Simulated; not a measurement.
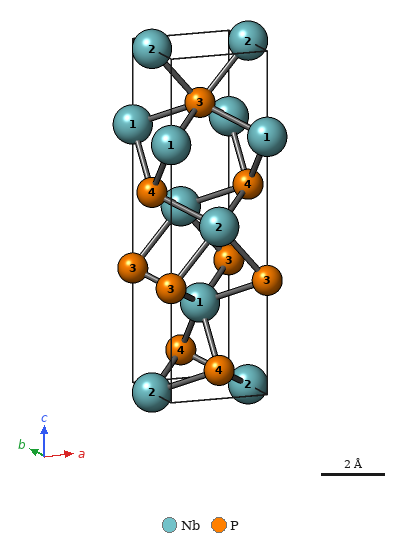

**Figure 1.** The input geometry (ball-and-stick view of the cell 2 times as large as that of the calculation, set on its symmetry axes, seen slightly off an axis; atoms are numbered from 1 in the order of the input). An atom can appear more than once, as a periodic image. Near neighbours in the periodic cell (some may lie outside the picture): Nb has 6 P at 2.52 Å; P has 6 Nb at 2.52 Å.

NbP: geometry relaxation (part 1 of 2)

The run: geometry relaxation of NbP (I4₁md, 4 atoms in the cell). Method and program: DFT PBEsol, scalar-relativistic, plane waves, PAW, no spin polarisation.

The structure derives from a Materials Project entry. Figures and captions count atoms from 1; the log counts them from 0 in places.

### What the program printed
```
basis.fft_grid_basis auto: the FFT boxes are laid along the combinations [[1, -1, 0], [0, 1, 0], [1, 0, 1]] of the cell's own vectors, 4.696, 6.114 and 3.320 Å long. The dense box has 32×45×24 points. Along the cell's own vectors, as sized, it would have 45×45×45, 2.64 times as many. Of the 8 symmetry operations that the crystal satisfies within crystal.symmetry.tolerance (time reversal apart; of a slab, those that keep its plane) the dense box along the cell's own vectors carries 8, and the one as laid loses 7 of those. basis.fft_grid_basis: typed keeps the cell's own vectors: state it where this run's energies or levels are differenced outside the engine with another run's, or held beside a run that keeps those vectors. Those combinations have planes normal to reciprocal vector 3, as the cell's own vectors have. Each planar average written beside output.write_density, output.write_potential has a row for each plane of the box: 24. The volumetric files lie along those combinations, not along the cell's own vectors: a cube or XSF file states them, and fields.json those of NumPy files.
band count auto-derived: 23 (N_el = 36.0; filled up to band 18; 22 by the electrons, moments and atoms)
Engine: dft, aarch64-unknown-linux-gnu
Pseudopotentials: kind: paw
Pseudopotential: Nb, paw, valence charge 13, recommended cutoff 420 eV (normal), Nb.paw
Pseudopotential: P, paw, valence charge 5, recommended cutoff 420 eV (normal), P.paw
Functional definition: PBEsol
  exchange = pbesol_x
  correlation = pbesol_c
Crystal: 4 atoms, lattice volume = 62.233 Å³
Basis set: ecut = 420 eV, 1215 PW (Γ), FFT grids on a1−a2, a2, a1+a3, exchange–correlation on 64×90×48 points (8 copies of the dense FFT grid, shifted against one another)
Bands: 23, of which v1, the nominal top of the filled ones, is band 18 counted from 1 (17 counted from 0)
Symmetry: 8 space group operations
Space group: I41md (ITA 109), of the structure as read, at distance tolerance 4.0e-5 Å
k-points: 641 of 8000 (time reversal used)
Non-local potential: Nb, projectors of the file, l = 0: 3, l = 1: 2, l = 2: 2, l = 3: 1
Non-local potential: P, projectors of the file, l = 0: 2, l = 1: 2, l = 2: 2
PAW form: soft (Blöchl's): semilocal exchange-correlation on the pseudo side does not see the compensation charge
PAW frozen core: Nb, regenerated for the run's functional, and the local potential with it (the file was generated under x = pbe(κ = 0.804, μ = 0.2195149727645171), c = pbe(β = 0.06672455060314922))
PAW frozen core: P, regenerated for the run's functional, and the local potential with it (the file was generated under x = pbe(κ = 0.804, μ = 0.2195149727645171), c = pbe(β = 0.06672455060314922))
PAW one-centre angular grid: Nb, 590 points (default); XC on 64 Gauss nodes
PAW one-centre angular grid: P, 110 points (default); XC on 64 Gauss nodes
Initial density: superposition of atomic densities (neutral atoms: chi_scale 0, normalization atom), corrected by the library's trained network
Initial wavefunctions: pseudopotential atomic-orbital guess
Functional: x = pbesol(κ = 0.804, μ = 0.12345679012345678), c = pbesol(β = 0.046)
SCF iter   1: F=—  HF=-10475.442379 eV  |F-HF|=—  |Δ(HF+E_count)|=         —  Δρ=8.04e-3  dr2=2.31e-2  ethr=1.77e-3  ⟨swp⟩=5.2  Hψ=71511  notcnv=0
preconditioner: auto → Kerker (q_TF=auto, 2.490 Å⁻¹)  [metal: Δε(μ)=0.005 eV  Ē_g=7.001 eV  σ=0.150 eV  W_gap=0.01  n_scr=12 (ndim 8)  ℏωp=21.1 eV  f_vac=0.000  D(μ)=0.88/eV (n_scr^D=2)]
SCF iter   2: F=—  HF=-10475.439924 eV  |F-HF|=—  |Δ(HF+E_count)|=   2.45e-3  Δρ=4.54e-3  dr2=7.20e-3  ethr=6.40e-5  ⟨swp⟩=1.0  Hψ=19871  notcnv=0
SCF iter   3: F=—  HF=-10475.439193 eV  |F-HF|=—  |Δ(HF+E_count)|=   7.30e-4  Δρ=5.48e-4  dr2=1.90e-4  ethr=2.00e-5  ⟨swp⟩=2.8  Hψ=23648  notcnv=0
SCF iter   4: F=—  HF=-10475.439157 eV  |F-HF|=—  |Δ(HF+E_count)|=   3.69e-5  Δρ=9.65e-5  dr2=5.11e-6  ethr=5.27e-7  ⟨swp⟩=2.4  Hψ=19691  notcnv=0
SCF iter   5: F=—  HF=-10475.439155 eV  |F-HF|=—  |Δ(HF+E_count)|=   1.92e-6  Δρ=1.62e-5  dr2=1.62e-7  ethr=1.42e-8  ⟨swp⟩=2.4  Hψ=21074  notcnv=0
SCF iter   6: F=-10475.439155 eV  HF=-10475.439155 eV  |F-HF|=6.04e-10  |Δ(HF+E_count)|=   1.47e-8  Δρ=3.67e-6  dr2=7.10e-9  ethr=2.78e-10  ⟨swp⟩=8.2  Hψ=96152  notcnv=0
SCF 1 converged in 6 iterations: F = -10475.439155 eV  dr2 = 7.10e-9
  greatest PAW one-centre occupation: 0.998 electrons in one spin orbital (limit 2), on the Nb atom at site 1 (counted from 0), in its partial waves of l = 0
relax step   1: F+E_penalty+E_count = -10475.43915459 eV  Δ(F+E_penalty+E_count) = +0.000e0 eV  max|allowed force component| = 6.648e-3 eV/Å  Δτ_max = 0.0000 Å  P = +0.084 GPa  Ω = 62.233 Å³  (6 SCF iters, dr2 threshold 1.00e-7 eV, accepted)
Crystal: 4 atoms, lattice volume = 62.292 Å³
Initial density: handed on by an earlier stage of this run
Initial wavefunctions: those handed on with the density
iter 1 solved again at ethr=7.59e-8 eV; its pass at ethr=3.10e-3 eV (dr2=2.73e-5 eV) is discarded
SCF iter   1: F=—  HF=-10475.439160 eV  |F-HF|=—  |Δ(HF+E_count)|=         —  Δρ=2.26e-4  dr2=3.10e-5  ethr=7.59e-8  ⟨swp⟩=3.4  Hψ=85462  notcnv=0
preconditioner: auto → Kerker (q_TF=auto, 2.490 Å⁻¹)  [metal: Δε(μ)=0.001 eV  Ē_g=6.974 eV  σ=0.150 eV  W_gap=0.00  n_scr=12 (ndim 8)  ℏωp=21.0 eV  f_vac=0.000  D(μ)=0.92/eV (n_scr^D=2)]
SCF iter   2: F=—  HF=-10475.439152 eV  |F-HF|=—  |Δ(HF+E_count)|=   7.78e-6  Δρ=1.34e-4  dr2=1.16e-5  ethr=7.59e-8  ⟨swp⟩=1.0  Hψ=14743  notcnv=0
SCF iter   3: F=—  HF=-10475.439148 eV  |F-HF|=—  |Δ(HF+E_count)|=   3.71e-6  Δρ=1.49e-5  dr2=1.15e-7  ethr=3.21e-8  ⟨swp⟩=2.0  Hψ=20593  notcnv=0
iter 4 did not close the SCF: its close was put off for the readings that it lacked (scf_convergence_deferred on its scf_iter line)
SCF iter   4: F=-10475.439148 eV  HF=-10475.439148 eV  |F-HF|=7.46e-10  |Δ(HF+E_count)|=   1.55e-8  Δρ=2.84e-6  dr2=3.63e-9  ethr=3.19e-10  ⟨swp⟩=2.7  Hψ=25593  notcnv=0
iter 5 did not close the SCF: its close was put off for the readings that it lacked (scf_convergence_deferred on its scf_iter line)
SCF iter   5: F=-10475.439148 eV  HF=-10475.439148 eV  |F-HF|=3.09e-11  |Δ(HF+E_count)|=  4.57e-10  Δρ=4.06e-7  dr2=1.09e-10  ethr=1.01e-11  ⟨swp⟩=2.7  Hψ=22658  notcnv=0
SCF iter   6: F=-10475.439148 eV  HF=-10475.439148 eV  |F-HF|=1.82e-12  |Δ(HF+E_count)|=  1.27e-11  Δρ=9.64e-8  dr2=5.12e-12  ethr=1.00e-12  ⟨swp⟩=4.0  Hψ=66115  notcnv=0
SCF 2 converged in 6 iterations: F = -10475.439148 eV  dr2 = 5.12e-12
relax step   2: F+E_penalty+E_count = -10475.43914841 eV  Δ(F+E_penalty+E_count) = +6.176e-6 eV  max|allowed force component| = 3.519e-3 eV/Å  Δτ_max = 0.0011 Å  P = -0.061 GPa  Ω = 62.292 Å³  energy of the carried Pulay correction = -1.043e-5 eV  (6 SCF iters, dr2 threshold 7.89e-8 eV, accepted)
Crystal: 4 atoms, lattice volume = 62.266 Å³
iter 1 solved again at ethr=1.93e-8 eV; its pass at ethr=3.10e-3 eV (dr2=6.95e-6 eV) is discarded
SCF iter   1: F=—  HF=-10475.439188 eV  |F-HF|=—  |Δ(HF+E_count)|=         —  Δρ=1.12e-4  dr2=7.95e-6  ethr=1.93e-8  ⟨swp⟩=3.4  Hψ=84782  notcnv=0
preconditioner: auto → Kerker (q_TF=auto, 2.490 Å⁻¹)  [metal: Δε(μ)=0.010 eV  Ē_g=6.975 eV  σ=0.150 eV  W_gap=0.02  n_scr=12 (ndim 8)  ℏωp=21.0 eV  f_vac=0.000  D(μ)=0.92/eV (n_scr^D=2)]
SCF iter   2: F=—  HF=-10475.439185 eV  |F-HF|=—  |Δ(HF+E_count)|=   3.26e-6  Δρ=6.64e-5  dr2=2.95e-6  ethr=1.93e-8  ⟨swp⟩=1.0  Hψ=14743  notcnv=0
iter 3 did not close the SCF: its close was put off for the readings that it lacked (scf_convergence_deferred on its scf_iter line)
SCF iter   3: F=-10475.439184 eV  HF=-10475.439184 eV  |F-HF|=8.99e-9  |Δ(HF+E_count)|=   9.67e-7  Δρ=7.59e-6  dr2=3.18e-8  ethr=8.18e-9  ⟨swp⟩=2.0  Hψ=20597  notcnv=0
iter 4 did not close the SCF: its close was put off for the readings that it lacked (scf_convergence_deferred on its scf_iter line)
SCF iter   4: F=-10475.439184 eV  HF=-10475.439184 eV  |F-HF|=2.29e-10  |Δ(HF+E_count)|=   5.67e-9  Δρ=1.52e-6  dr2=1.01e-9  ethr=8.84e-11  ⟨swp⟩=2.6  Hψ=24444  notcnv=0
iter 5 did not close the SCF: its close was put off for the readings that it lacked (scf_convergence_deferred on its scf_iter line)
SCF iter   5: F=-10475.439184 eV  HF=-10475.439184 eV  |F-HF|=5.46e-12  |Δ(HF+E_count)|=  1.20e-10  Δρ=2.08e-7  dr2=2.87e-11  ethr=2.79e-12  ⟨swp⟩=2.7  Hψ=22680  notcnv=0
SCF iter   6: F=-10475.439184 eV  HF=-10475.439184 eV  |F-HF|=1.82e-12  |Δ(HF+E_count)|=    0.00e0  Δρ=5.02e-8  dr2=1.40e-12  ethr=1.00e-12  ⟨swp⟩=4.0  Hψ=63376  notcnv=0
SCF 3 converged in 6 iterations: F = -10475.439184 eV  dr2 = 1.40e-12
relax step   3: F+E_penalty+E_count = -10475.43918412 eV  Δ(F+E_penalty+E_count) = -3.571e-5 eV  max|allowed force component| = 6.423e-4 eV/Å  Δτ_max = 0.0005 Å  P = +0.000 GPa  Ω = 62.266 Å³  energy of the carried Pulay correction = -5.823e-6 eV  (6 SCF iters, accepted)
Initial wavefunctions: pseudopotential atomic-orbital guess (no wavefunctions were taken with the density)
iter 1 solved again at ethr=1.06e-8 eV; its pass at ethr=3.10e-3 eV (dr2=3.82e-6 eV) is discarded
SCF iter   1: F=—  HF=-10475.439191 eV  |F-HF|=—  |Δ(HF+E_count)|=         —  Δρ=1.28e-5  dr2=2.16e-9  ethr=1.06e-8  ⟨swp⟩=3.3  Hψ=118587  notcnv=0
SCF iter   2: F=—  HF=-10475.439190 eV  |F-HF|=—  |Δ(HF+E_count)|=   1.55e-6  Δρ=6.49e-6  dr2=5.57e-10  ethr=6.01e-12  ⟨swp⟩=2.1  Hψ=22459  notcnv=0
SCF iter   3: F=—  HF=-10475.439190 eV  |F-HF|=—  |Δ(HF+E_count)|=   9.62e-9  Δρ=7.27e-8  dr2=1.89e-12  ethr=1.55e-12  ⟨swp⟩=1.0  Hψ=14743  notcnv=0
iter 4 did not close the SCF: its close was put off for the readings that it lacked (scf_convergence_deferred on its scf_iter line)
SCF iter   4: F=-10475.439190 eV  HF=-10475.439190 eV  |F-HF|=1.82e-12  |Δ(HF+E_count)|=  1.82e-12  Δρ=2.21e-8  dr2=3.49e-13  ethr=1.00e-12  ⟨swp⟩=1.0  Hψ=14743  notcnv=0
iter 5 did not close the SCF: its close was put off for the readings that it lacked (scf_convergence_deferred on its scf_iter line)
SCF iter   5: F=-10475.439190 eV  HF=-10475.439190 eV  |F-HF|=3.64e-12  |Δ(HF+E_count)|=  1.82e-12  Δρ=4.23e-9  dr2=1.23e-14  ethr=1.00e-12  ⟨swp⟩=1.0  Hψ=14743  notcnv=0
iter 6 did not close the SCF: its close was put off for the readings that it lacked (scf_convergence_deferred on its scf_iter line)
SCF iter   6: F=-10475.439190 eV  HF=-10475.439190 eV  |F-HF|=1.82e-12  |Δ(HF+E_count)|=  1.82e-12  Δρ=1.70e-9  dr2=2.26e-15  ethr=1.00e-12  ⟨swp⟩=1.0  Hψ=14743  notcnv=0
iter 7 did not close the SCF: its close was put off for the readings that it lacked (scf_convergence_deferred on its scf_iter line)
SCF iter   7: F=-10475.439190 eV  HF=-10475.439190 eV  |F-HF|=3.64e-12  |Δ(HF+E_count)|=  1.82e-12  Δρ=2.22e-10  dr2=3.52e-17  ethr=1.00e-12  ⟨swp⟩=1.0  Hψ=14743  notcnv=0
SCF iter   8: F=-10475.439190 eV  HF=-10475.439190 eV  |F-HF|=1.82e-12  |Δ(HF+E_count)|=  1.82e-12  Δρ=7.98e-11  dr2=4.02e-18  ethr=1.00e-12  ⟨swp⟩=1.7  Hψ=35603  notcnv=0
SCF 4 converged in 8 iterations: F = -10475.439190 eV  dr2 = 4.02e-18
relax step   4: F+E_penalty+E_count = -10475.43918974 eV  Δ(F+E_penalty+E_count) = -5.617e-6 eV  max|allowed force component| = 6.428e-4 eV/Å  Δτ_max = 0.0000 Å  P = +0.001 GPa  Ω = 62.266 Å³  stress off target by 3.00e-3 GPa  SCF on the basis re-selected at this cell (its energy is not comparable with the rows above)  (8 SCF iters)
```

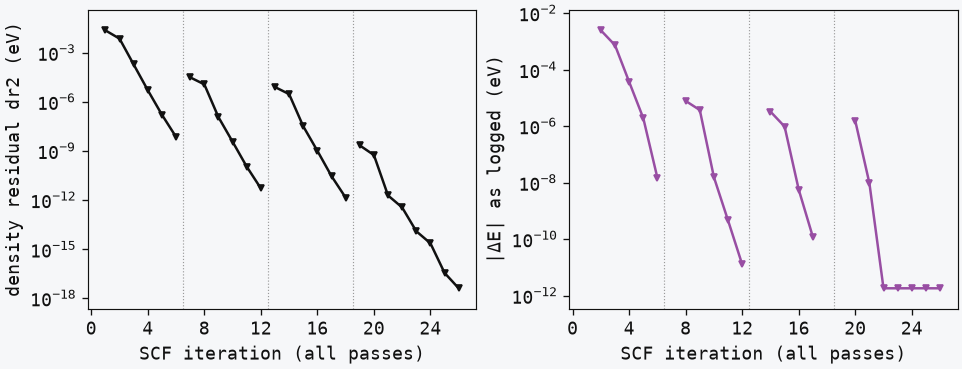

**Figure 2.** Convergence of the self-consistent field: density residual dr2 and size of the energy change against the SCF iteration. The dotted lines part the SCF passes of the relaxation: geometry steps, rejected trials and re-solves on a re-selected basis. The passes take 6, 6, 6 and 8 iterations.

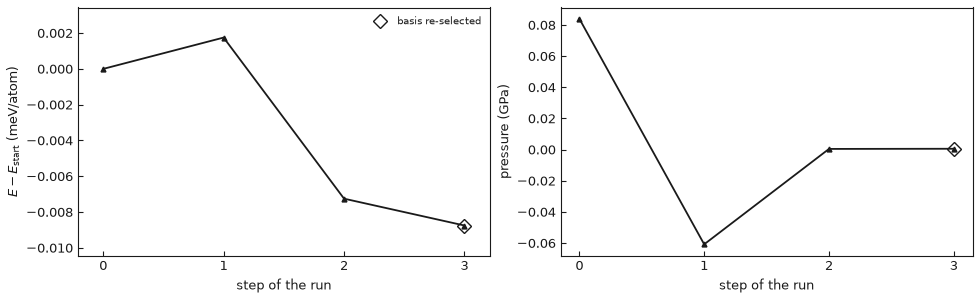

**Figure 3.** Progress of the relaxation, step by step (the first geometry is step 0 here and step 1 in the log). No atom moves by more than 0.005 Å relative to the cell. The volume changes by +0.1 %, with a = b stay at 3.320 Å, c 11.290 → 11.300 Å (+0.1 %). The space group stays I4_1md (No. 109). The energy falls by next to nothing (0.0 meV per atom) in 2 geometry steps. The largest force component goes from 0.0066 to 0.00064 eV/Å. Pressure: 0.08 GPa at the start and 0.00 GPa at the end. A last SCF at the same geometry on a re-selected plane-wave basis shifts the energy by next to nothing (0.0 meV per atom). (Atoms are counted from 1 in the order of the input.)

Timing: a run of the PBEsol cell relaxation behind this (4 atoms in its input) needed 2.6 min (wall time) on 4 threads of Arm Neoverse V1, with a peak memory of 1.2 GiB. Launch command: `dft run input.yaml --threads 4 --pin off --max-ram 10240MiB --backend cpu --events-out ev --progress --plain --runs-dir out`. The host was shared with other jobs. The program was a development build.
